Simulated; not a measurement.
# NaI: phonon dispersion

NaI in the cubic space group Fm3̄m; a = 6.260 Å. The phonons were computed with LDA by density-functional perturbation theory on 4 × 4 × 4 wavevectors (a plane-wave cutoff of 420 eV and 8 × 8 × 8 k-points), at the computed lattice constants.

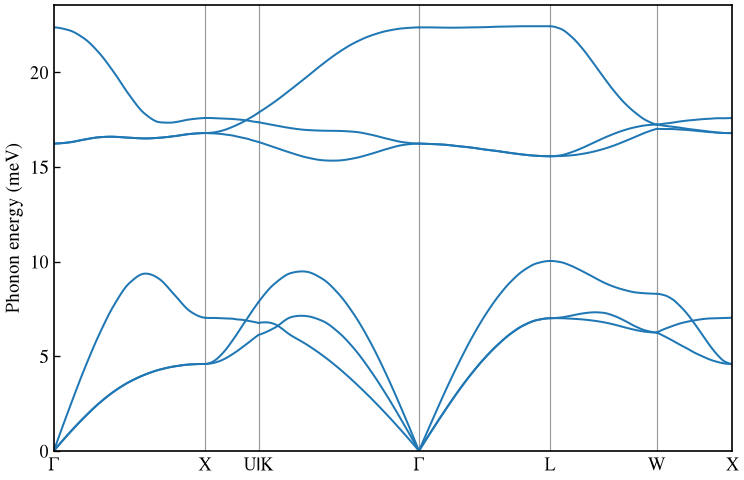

**What is the widest gap in the spectrum on these lines?** It runs from 10.0 to 15.3 meV, with three branches below it.

**What is the highest frequency on the path, in meV and in cm⁻¹?** 22.4 meV, which is 181 cm⁻¹.

**What do the slopes of the acoustic branches at Γ tell?** The slopes of the acoustic branches next to Γ give speeds of sound towards X of 1.4 km/s for the two transverse waves and 3.3 km/s for the longitudinal one.

**How many atoms does the primitive cell hold, judging by the number of branches?** Two: there are 6 branches, three for each atom.

The LO–TO splitting is included. It puts the highest mode at Γ, approached from X, at 22.4 meV; without it all modes there would lie at 16.2 meV or below.

Cost of the run (DFPT phonons, LDA, NaI, 2 atoms, k-mesh 8×8×8, cutoff 420 eV, q-mesh 4×4×4): 96 s of wall time on 4 threads of Arm Neoverse V2, shared host.
